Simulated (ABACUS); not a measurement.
Band-structure run, with input and output: La (part 1 of 2)

The run: band-structure run of La (Im-3m, 1 atom in the cell). Method and program: Kohn-Sham DFT of a periodic cell, PBE, spin-orbit coupling, PseudoDojo NC FR 0.4 PBE stringent, no spin polarisation (ABACUS 3.10.1).

The structure derives from a Materials Project entry. It belongs to a series of runs on one base structure; here: bands on the converged density.

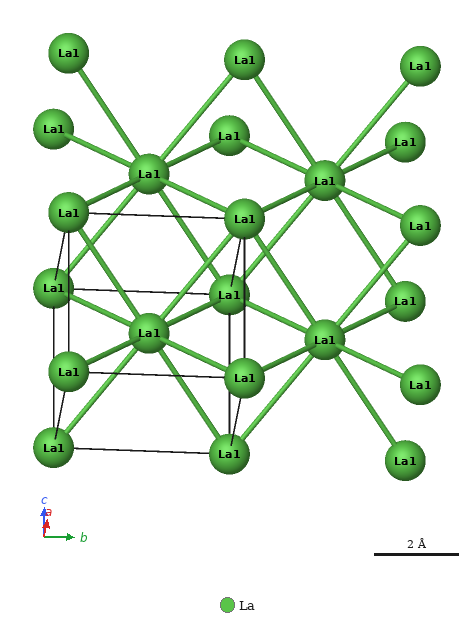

Figure 1. The structure as given in the input (ball-and-stick view of the cell 2 times as large as that of the calculation, set on its symmetry axes, repeated 1 × 2 × 2, seen at an oblique angle; atoms are numbered from 1 in the order of the input). Near neighbours in the crystal (not all of them lie inside the picture): La has 8 La at 3.68 Å.

**Input**
```
INPUT_PARAMETERS
suffix              La
calculation         nscf
basis_type          lcao
pseudo_dir          ./
orbital_dir         ./
symmetry            -1
dft_functional      pbe
ecutwfc             111.0
pseudo_rcut         10
nspin               4
nbands              32
ks_solver           genelpa
smearing_method     fd
smearing_sigma      0.00367493
scf_thr             1e-07
scf_nmax            100
mixing_type         broyden
mixing_beta         0.4
noncolin            0
lspinorb            1
init_chg            file
out_band            1
```

**File STRU**
```
ATOMIC_SPECIES
La 138.9055 La.upf

NUMERICAL_ORBITAL
La_confined-atom_8au_3s2p2d1f.orb

LATTICE_CONSTANT
1.8897261246

LATTICE_VECTORS
3.6785833200 0.0000000000 0.0000000000
-1.2261944397 3.4682016144 0.0000000000
-1.2261944397 -1.7341008066 3.0035507039

ATOMIC_POSITIONS
Direct

La
0.0
1
0.0000000000 0.0000000000 0.0000000000 1 1 1
```

**File KPT**
```
K_POINTS
8
Line
0.00000000 0.00000000 0.00000000 10 // G
0.50000000 -0.50000000 0.50000000 10 // H
0.00000000 0.00000000 0.50000000 10 // N
0.00000000 0.00000000 0.00000000 10 // G
0.25000000 0.25000000 0.25000000 10 // P
0.50000000 -0.50000000 0.50000000 1 // H
0.25000000 0.25000000 0.25000000 10 // P
0.00000000 0.00000000 0.50000000 1 // N
```

Run on 4 threads of Intel Xeon @ 2.90GHz (Ice Lake), 16 GiB of memory available, shared host.

Launched with:
```bash
OMP_NUM_THREADS=1 mpirun -np 4 abacus > log
```

**What the program printed**
```
ABACUS v3.10.1

               Atomic-orbital Based Ab-initio Computation at UStc

 ------------------------------------------------------------------------------------

 READING GENERAL INFORMATION
                           global_out_dir = OUT.La/
                           global_in_card = INPUT
                               pseudo_dir = ./
                              orbital_dir = ./
                                    DSIZE = 4
                                    GSIZE = 1

 READING UNITCELL INFORMATION
                                    ntype = 1
                  lattice constant (Bohr) = 1.88973
              lattice constant (Angstrom) = 1

 READING ATOM TYPE 1
                               atom label = La
                      L=0, number of zeta = 3
                      L=1, number of zeta = 2
                      L=2, number of zeta = 2
                      L=3, number of zeta = 1
             number of atom for this type = 1
               magnetization of element 1 = [ 0, 0, 0 ]

                        TOTAL ATOM NUMBER = 1
DIRECT COORDINATES
    atom                   x                   y                   z     mag                  vx                  vy                  vz
taud_La1            0.0000000000        0.0000000000        0.0000000000  0.0000        0.0000000000        0.0000000000        0.0000000000

                          Volume (Bohr^3) = 258.593
                             Volume (A^3) = 38.3195

 Lattice vectors: (Cartesian coordinate: in unit of a_0)
             +3.67858                  +0                  +0
             -1.22619             +3.4682                  +0
             -1.22619             -1.7341            +3.00355
 Reciprocal vectors: (Cartesian coordinate: in unit of 2 pi/a_0)
            +0.271844          +0.0961113            +0.16647
                   -0           +0.288334            +0.16647
                   +0                  -0           +0.332939
 The esolver type has been set to : ksdft_lcao

                PAO radial cut off (Bohr) = 10

 Read in pseudopotential file is La.upf
                     pseudopotential type = NC
          exchange-correlation functional = PBE
                 nonlocal core correction = 1
                        valence electrons = 11
                                     lmax = 3
                           number of zeta = 6
                     number of projectors = 14
                           L of projector = 0
                           L of projector = 0
                           L of projector = 1
                           L of projector = 1
                           L of projector = 1
                           L of projector = 1
                           L of projector = 2
                           L of projector = 2
                           L of projector = 2
                           L of projector = 2
                           L of projector = 3
                           L of projector = 3
                           L of projector = 3
                           L of projector = 3
     initial pseudo atomic orbital number = 20

 SETUP THE ELECTRONS NUMBER
            electron number of element La = 11
      total electron number of element La = 11
            AUTOSET number of electrons:  = 11
                           occupied bands = 11
                                   NLOCAL = 52
                                   NBANDS = 32
                                   NBANDS = 32
                                   NLOCAL = 52

%%%%%%%%%%%%%%%%%%%%%%%%%%%%%%%%%%%%%%%%%%%%%%%%%%%%%%%%%%%%%%%%%%%%%%%%%%%%%%%%%%%%%%%%%%%%%%%%%%%%%%%%%%
 Warning: the number of valence electrons in pseudopotential > 3 for La: [Xe] 5d1 6s2
 Pseudopotentials with additional electrons can yield (more) accurate outcomes, but may be less efficient.
 If you're confident that your chosen pseudopotential is appropriate, you can safely ignore this warning.
%%%%%%%%%%%%%%%%%%%%%%%%%%%%%%%%%%%%%%%%%%%%%%%%%%%%%%%%%%%%%%%%%%%%%%%%%%%%%%%%%%%%%%%%%%%%%%%%%%%%%%%%%%

 SETUP THE PLANE WAVE BASIS
 energy cutoff for charge/potential (unit:Ry) = 444
            fft grid for charge/potential = [ 48, 48, 48 ]
                        fft grid division = [ 4, 4, 4 ]
        big fft grid for charge/potential = [ 12, 12, 12 ]
                                     nbxx = 432
                                     nrxx = 27648

 SETUP PLANE WAVES FOR CHARGE/POTENTIAL
                    number of plane waves = 40827
                         number of sticks = 1605

 PARALLEL PW FOR CHARGE/POTENTIAL
     PROC   COLUMNS(POT)             PW
        1            401          10206
        2            401          10206
        3            401          10206
        4            402          10209
 --------------- sum -------------------
        4           1605          40827
                            number of |g| = 497
                                  max |g| = 40.1272
                                  min |g| = 0.110849

----------- Double Check Mixing Parameters Begin ------------
mixing_type: broyden
mixing_beta: 0.4
mixing_gg0: 1
mixing_gg0_min: 0.1
mixing_beta_mag: 1.6
mixing_gg0_mag: 0
mixing_ndim: 8
----------- Double Check Mixing Parameters End ------------

 SETUP K-POINTS
                                    nspin = 4
                                   nkstot = 62
K-POINTS DIRECT COORDINATES
 KPOINTS    DIRECT_X    DIRECT_Y    DIRECT_Z  WEIGHT
       1  0.00000000  0.00000000  0.00000000  1.0000
       2  0.05000000 -0.05000000  0.05000000  1.0000
       3  0.10000000 -0.10000000  0.10000000  1.0000
       4  0.15000000 -0.15000000  0.15000000  1.0000
       5  0.20000000 -0.20000000  0.20000000  1.0000
       6  0.25000000 -0.25000000  0.25000000  1.0000
       7  0.30000000 -0.30000000  0.30000000  1.0000
       8  0.35000000 -0.35000000  0.35000000  1.0000
       9  0.40000000 -0.40000000  0.40000000  1.0000
      10  0.45000000 -0.45000000  0.45000000  1.0000
      11  0.50000000 -0.50000000  0.50000000  1.0000
      12  0.45000000 -0.45000000  0.50000000  1.0000
      13  0.40000000 -0.40000000  0.50000000  1.0000
      14  0.35000000 -0.35000000  0.50000000  1.0000
      15  0.30000000 -0.30000000  0.50000000  1.0000
      16  0.25000000 -0.25000000  0.50000000  1.0000
      17  0.20000000 -0.20000000  0.50000000  1.0000
      18  0.15000000 -0.15000000  0.50000000  1.0000
      19  0.10000000 -0.10000000  0.50000000  1.0000
      20  0.05000000 -0.05000000  0.50000000  1.0000
      21  0.00000000  0.00000000  0.50000000  1.0000
      22  0.00000000  0.00000000  0.45000000  1.0000
      23  0.00000000  0.00000000  0.40000000  1.0000
      24  0.00000000  0.00000000  0.35000000  1.0000
      25  0.00000000  0.00000000  0.30000000  1.0000
      26  0.00000000  0.00000000  0.25000000  1.0000
      27  0.00000000  0.00000000  0.20000000  1.0000
      28  0.00000000  0.00000000  0.15000000  1.0000
      29  0.00000000  0.00000000  0.10000000  1.0000
      30  0.00000000  0.00000000  0.05000000  1.0000
[... 32 further k points ...]

           k-point number in this process = 62
       minimum distributed K point number = 62

[... K-POINTS CARTESIAN COORDINATES: 62 rows ...]

[... K-POINTS DIRECT COORDINATES: 62 rows ...]

 SETUP PLANE WAVES FOR WAVE FUNCTIONS
     energy cutoff for wavefunc (unit:Ry) = 111
              fft grid for wave functions = [ 48, 48, 48 ]
                    number of plane waves = 6363
                         number of sticks = 467

 PARALLEL PW FOR WAVE FUNCTIONS
     PROC   COLUMNS(POT)             PW
        1            117           1592
        2            116           1590
        3            117           1590
        4            117           1591
 --------------- sum -------------------
        4            467           6363

 SET NONLOCAL PSEUDOPOTENTIAL PROJECTORS
 max number of nonlocal projetors among all species is 14

 -------------------------------------------
 NONSELF-CONSISTENT
 -------------------------------------------

 SETUP SEARCHING RADIUS FOR PROGRAM TO SEARCH ADJACENT ATOMS
                  longest orb rcut (Bohr) = 8
   longest nonlocal projector rcut (Bohr) = 2.14
                     search radius (Bohr) = 20.3
              searching radius is (Bohr)) = 20.3
         searching radius unit is (Bohr)) = 1.89
                         PeriodicBoundary = 1
                        Radius(unit:lat0) = 10.7
                                   glayer = [ 5, 5, 5 ]
                             glayer_minus = [ 4, 4, 4 ]

Find the coordinate range of the input atom(unit:lat0).
                                  min_tau = [ -24.5, -20.8, -12 ]
                                  max_tau = [ 24.5, 20.8, 12 ]
                                BoxNumber = [ 9, 9, 9 ]

 SETUP EXTENDED REAL SPACE GRID FOR GRID INTEGRATION
                          real space grid = [ 48, 48, 48 ]
                 big cell numbers in grid = [ 12, 12, 12 ]
             meshcell numbers in big cell = [ 4, 4, 4 ]
                        extended fft grid = [ 17, 17, 17 ]
                dimension of extened grid = [ 47, 47, 47 ]
                            UnitCellTotal = 125
              Atom number in sub-FFT-grid = 1
    Local orbitals number in sub-FFT-grid = 52
                                ParaV.nnr = 43940
                                 init_chg = file
 try to read charge from file
 Read in the charge density: OUT.La//La-CHARGE-DENSITY.restart

 LCAO ALGORITHM --------------- ION=   1  ELEC=   1--------------------------------
[... levels at 62 k points of this process ...]

total magnetism (Bohr mag/cell)	5.62850e-14	-6.45168e-14	3.04518e-13
       absolute magnetism (Bohr mag/cell) = 5.27929e-13

 Density error is 0.00000000000
----------------------------------------------------------
     Energy           Rydberg                 eV
```
